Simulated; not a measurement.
Single-point calculation of Al2O3

- system: Al2O3 (P1, 10 atoms in the cell)
- method: DFT PBE, scalar-relativistic, plane waves, PAW, no spin polarisation

The structure derives from a Materials Project entry. Figures and captions count atoms from 1; the log counts them from 0 in places.

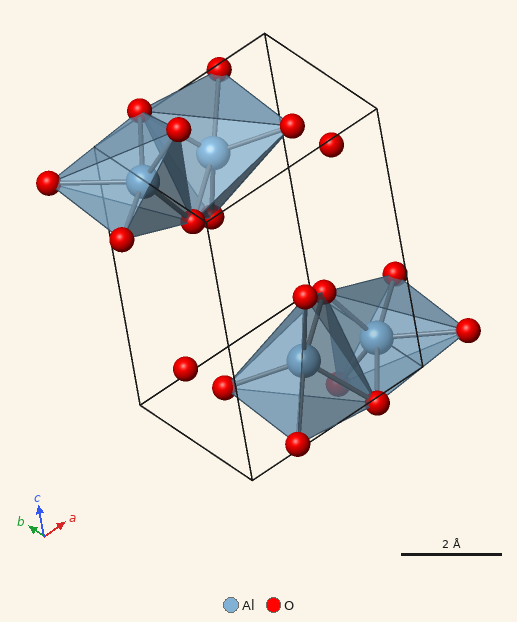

**Figure 1.** The structure as given in the input (polyhedral view of the cell of the calculation, set on other vectors, seen slightly off an axis; polyhedra are completed across the faces of the cell).

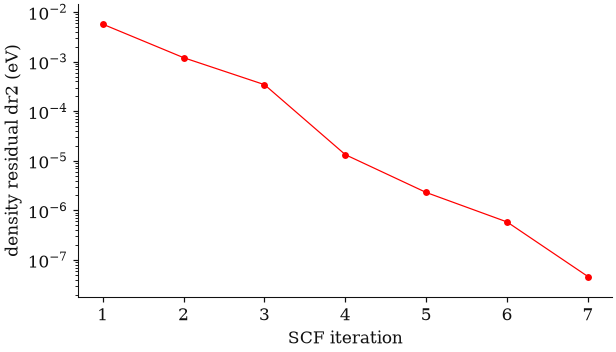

**Figure 2.** Convergence of the self-consistent field: density residual dr2 against the SCF iteration. The residual falls at every step.

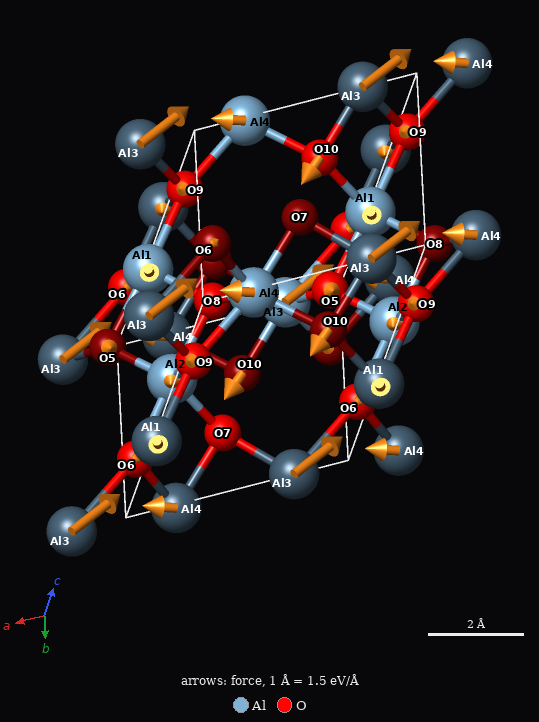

**Figure 3.** Forces on the atoms as orange arrows (ball-and-stick view of the cell of the calculation, seen at an oblique angle; neighbours outside the cell are drawn fainter; atoms are numbered from 1 in the order of the input); the smallest are left out. The largest act on Al3 (2.36 eV/Å); Al4 (1.15 eV/Å); O10 (1.11 eV/Å); Al1 (0.76 eV/Å). The geometry is not a stationary point of this energy.

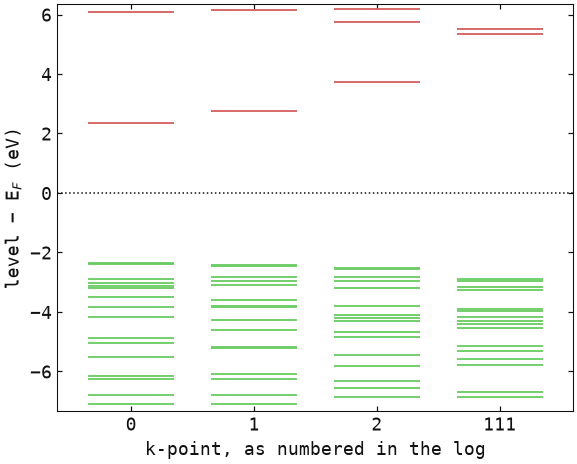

**Figure 4.** Kohn–Sham levels near the Fermi level (dotted) at the few k-points that the log prints; levels within 0.02 eV of each other stand side by side. Among these points the highest filled and lowest empty levels are 4.68 eV apart, which is the gap on the mesh.

The input and output of the run follow.

## The input
```yaml
crystal:
  lattice:
    - [4.4334771845, -2.8698963189, 0.0]
    - [4.4334771845, 2.8698963189, 0.0]
    - [-2.1885524425, 0.0, 4.657856567]
  atoms:
    - { symbol: Al, position: [0.072749, 0.257976, 0.581043] }
    - { symbol: Al, position: [0.927251, 0.742024, 0.418957] }
    - { symbol: Al, position: [0.2748927443, 0.0896657443, 0.081043] }
    - { symbol: Al, position: [0.742024, 0.927251, 0.918957] }
    - { symbol: O, position: [0.180622, 0.392686, 0.354953] }
    - { symbol: O, position: [0.042642, 0.957358, 0.25] }
    - { symbol: O, position: [0.607314, 0.819378, 0.145047] }
    - { symbol: O, position: [0.819378, 0.607314, 0.645047] }
    - { symbol: O, position: [0.957358, 0.042642, 0.75] }
    - { symbol: O, position: [0.392686, 0.180622, 0.854953] }
basis:
  ecutwfc: 500
  fft_grid_basis: typed
kpoints:
  mp_grid: { grid: [6, 6, 6] }
hamiltonian:
  xc: pbe
scf:
  occupations: { method: gaussian, width: 0.05 }
output:
  forces: true
  stress: true
  eigenvalues: true
  bader: true
  write_density: true
  volumetric_format: npy
```

Launched with:
```bash
dft run input.yaml --threads 2 --pin off --max-ram 4096MiB --backend cpu --events-out ev --progress --plain --runs-dir out
```

## What the program printed
```
Engine: dft, x86_64-unknown-linux-gnu
Pseudopotentials: kind: paw
Pseudopotential: Al, paw, valence charge 3, recommended cutoff 420 eV (normal), Al.paw
Pseudopotential: O, paw, valence charge 6, recommended cutoff 420 eV (normal), O.paw
Functional definition: PBE
  parameter kappa = 0.804
  parameter beta = 0.06672455060314922
  exchange = pbe_x(kappa = kappa, mu = beta*pi^2/3)
  correlation = pbe_c(beta = beta)
Crystal: 10 atoms, lattice volume = 118.530 Å³
Basis set: ecut = 500 eV, 3023 PW (Γ), exchange–correlation on 80×80×80 points (8 copies of the dense FFT grid, shifted against one another)
Bands: 34, of which v1, the nominal top of the filled ones, is band 24 counted from 1 (23 counted from 0)
Symmetry: 1 space group operations
Space group: P1 (ITA 1), of the structure as read, at distance tolerance 4.9e-5 Å
k-points: 112 of 216 (time reversal used)
Non-local potential: Al, projectors of the file, l = 0: 2, l = 1: 2, l = 2: 1
Non-local potential: O, projectors of the file, l = 0: 2, l = 1: 2, l = 2: 1
PAW form: soft (Blöchl's): semilocal exchange-correlation on the pseudo side does not see the compensation charge
PAW one-centre angular grid: Al, 110 points (default); XC on 64 Gauss nodes
PAW one-centre angular grid: O, 110 points (default); XC on 64 Gauss nodes
Initial density: superposition of atomic densities (neutral atoms: chi_scale 0, normalization atom), corrected by the library's trained network
Initial wavefunctions: pseudopotential atomic-orbital guess
Functional: x = pbe(κ = 0.804, μ = 0.2195149727645171), c = pbe(β = 0.06672455060314922)
SCF iter   1: F=—  HF=-5568.526056 eV  |F-HF|=—  |Δ(HF+E_count)|=         —  Δρ=2.64e-3  dr2=5.69e-3  ethr=1.77e-3  ⟨swp⟩=6.9  Hψ=19887  notcnv=0  defer=47
preconditioner: auto → Resta (q_TF=auto, 2.347 Å⁻¹)  ε∞=3.2  [insulator: Δε(μ)=4.678 eV  Ē_g=15.863 eV  σ=0.050 eV  W_gap=1.00  n_scr=20 (ndim 8)  ℏωp=23.6 eV  f_vac=0.097  D(μ)=0.00/eV (n_scr^D=0)  ε∞_Penn≈3.2]
SCF iter   2: F=—  HF=-5568.527377 eV  |F-HF|=—  |Δ(HF+E_count)|=   1.32e-3  Δρ=1.32e-3  dr2=1.20e-3  ethr=1.19e-5  ⟨swp⟩=2.0  Hψ=7121  notcnv=0  defer=244
SCF iter   3: F=—  HF=-5568.527950 eV  |F-HF|=—  |Δ(HF+E_count)|=   5.73e-4  Δρ=6.26e-4  dr2=3.43e-4  ethr=2.51e-6  ⟨swp⟩=2.5  Hψ=5502  notcnv=0  defer=141
automatic band count: iteration 3 solves 33 bands in place of 34: the levels show a gap, and the empty bands left out lie too high to hold charge; the band table lists the bands solved (type scf.n_extra_bands for more)
SCF iter   4: F=—  HF=-5568.528230 eV  |F-HF|=—  |Δ(HF+E_count)|=   2.80e-4  Δρ=1.07e-4  dr2=1.33e-5  ethr=7.15e-7  ⟨swp⟩=2.0  Hψ=5319  notcnv=0  defer=141
SCF iter   5: F=—  HF=-5568.528268 eV  |F-HF|=—  |Δ(HF+E_count)|=   3.76e-5  Δρ=5.34e-5  dr2=2.30e-6  ethr=2.77e-8  ⟨swp⟩=2.0  Hψ=5814  notcnv=0  defer=141
SCF iter   6: F=—  HF=-5568.528268 eV  |F-HF|=—  |Δ(HF+E_count)|=   7.92e-8  Δρ=2.52e-5  dr2=5.85e-7  ethr=4.79e-9  ⟨swp⟩=2.1  Hψ=5752  notcnv=0  defer=141
SCF iter   7: F=-5568.528268 eV  HF=-5568.528268 eV  |F-HF|=1.83e-8  |Δ(HF+E_count)|=   6.73e-8  Δρ=6.63e-6  dr2=4.64e-8  ethr=2.08e-10  ⟨swp⟩=9.1  Hψ=18315  notcnv=0
SCF 1 converged in 7 iterations: F = -5568.528268 eV  dr2 = 4.64e-8
  greatest PAW one-centre occupation: 0.862 electrons in one spin orbital (limit 2), on the O atom at site 9 (counted from 0), in its partial waves of l = 0
SCF converged after 7 iterations
Free energy (F): -5568.528268 eV
Harris-Foulkes:  -5568.528268 eV  (|F-HF|=1.83e-8)
Internal energy: -5568.528268 eV  (E = F + TS)
E sigma→0 (E₀):  -5568.528268 eV
Fermi energy:    5.872475 eV
--- Per-component energies (eV) ---
  E_band       = -123.933643
  E_kinetic    = 1172.391357
  E_local      = -2775.101753  (includes V_loc(G=0)·N_el)
  E_nonlocal   = 326.579233
  E_hartree    = 1038.360693
  E_xc         = -609.398828
  E_vxc        = -690.921104  (∫ρ·V_xc dr)
  E_paw        = -2822.124387  (= ΣΔE_a)
  E_vpaw       = -233.607908  (= ΣTr[D̂ρ^β])
  E_aug_tail   = 0.006438  (compensation charges beyond the density's cutoff)
  E_ewald      = -1899.241022
  E_smearing   = -0.000000  (= −TS)
  E_closure    = 0.000000  (closes the sum)
  Σ components = -5568.528268   (vs F -5568.528268, Δ=0.00e0)
--- Forces (eV/Å), atoms counted from 1 ---
  atom   1  Al    -0.38052108    -0.00993072    -0.66083932
  atom   2  Al     0.39560336     0.16889164     0.13912742
  atom   3  Al    -2.31937159     0.40963771     0.13604216
  atom   4  Al     0.75912582    -0.84343570     0.17365355
  atom   5  O      0.31014523     0.26665523     0.33721088
  atom   6  O     -0.11744948     0.13074883     0.17389299
  atom   7  O      0.07463824    -0.00054761    -0.04298059
  atom   8  O     -0.04847178    -0.05350676    -0.04209392
  atom   9  O      0.31041338    -0.03750703     0.22440613
  atom  10  O      1.01586810    -0.03100506    -0.43842576
  max |Σ_I F_I| component: 1.98e-5 eV/Å
--- Stress (GPa, compression-positive) ---
        1.416625      -0.349124      -1.819802
       -0.349112       2.613992       0.484616
       -1.819812       0.484614       1.695286
  P = ⅓ Tr σ = 1.9086 GPa (19.086 kbar)
--- Band table (eV; the first three rows and the last of 112) ---
  k-point 0: bands = ["-14.8190", "-13.4555", "-13.2007", "-13.1172", "-12.9162", "-12.3635", "-2.5678", "-2.3707", "-1.2102", "-0.9108", "-0.3663", "-0.2840", "0.3612", "0.8298", "0.9902", "1.7167", "2.0285", "2.3901", "2.6663", "2.7588", "2.8520", "2.9912", "3.4759", "3.5344", "8.2105", "11.9737", "12.8074", "13.0014", "13.4372", "13.4684", "13.7207", "14.0102", "15.1116"]
  k-point 1: bands = ["-14.7429", "-13.5611", "-13.2196", "-13.1400", "-12.8524", "-12.3894", "-2.4927", "-2.3070", "-1.2072", "-0.9179", "-0.3907", "-0.2006", "0.6495", "0.6935", "1.2499", "1.6113", "2.0286", "2.0719", "2.2676", "2.7772", "2.9276", "3.0394", "3.4142", "3.4619", "8.6329", "12.0369", "12.5562", "12.6634", "13.1228", "13.3491", "14.1110", "14.5539", "15.1012"]
  k-point 2: bands = ["-14.5306", "-13.8290", "-13.2586", "-13.1639", "-12.7308", "-12.4572", "-2.4506", "-2.2019", "-0.9849", "-0.6782", "-0.4362", "0.0567", "0.4335", "1.0389", "1.1952", "1.5611", "1.6665", "1.7826", "2.0576", "2.6625", "2.9046", "3.0537", "3.3075", "3.3635", "9.6009", "11.6211", "12.0537", "12.2559", "13.1801", "13.6835", "14.5131", "14.8715", "15.1839"]
  k-point 111: bands = ["-14.1577", "-13.8988", "-13.3096", "-13.2879", "-12.7935", "-12.7026", "-1.8084", "-1.7069", "-0.9945", "-0.8162", "0.0832", "0.2952", "0.5430", "0.7272", "1.3487", "1.4744", "1.5792", "1.6873", "1.8973", "1.9737", "2.6230", "2.7160", "2.9152", "2.9679", "11.2251", "11.3788", "12.6153", "12.7476", "13.8133", "13.9021", "14.1963", "14.2437", "14.9739"]
--- Bader charges: 10 sites ---
  site symbol  charge [e]  shift [e]
     0     Al      2.5363     0.0020
     1     Al      2.5352     0.0020
     2     Al      2.5345     0.0024
     3     Al      2.5359     0.0020
     4      O     -1.6854     0.0016
     5      O     -1.6966     0.0009
     6      O     -1.6830     0.0016
     7      O     -1.6814     0.0015
     8      O     -1.7031     0.0008
     9      O     -1.6925     0.0019
  estimated error of the sums over rays = 5.3e-4 e
```

## Key numbers

```csv
quantity,value
outcome,converged
space group (tolerance 0.01 Å),P1 (1)
electrons treated,48
free energy,−5568.5283 eV
Fermi energy,5.872 eV
gap on the k-point mesh,4.68 eV
pressure,1.91 GPa
largest force (length of the vector),2.359 eV/Å
hardware,"2 threads of Intel Xeon @ 2.50GHz (Skylake/Cascade Lake), 32 GiB of memory available, shared host"
wall time,1.7 min (CPU time 3.3 min)
peak memory,0.72 GiB
```
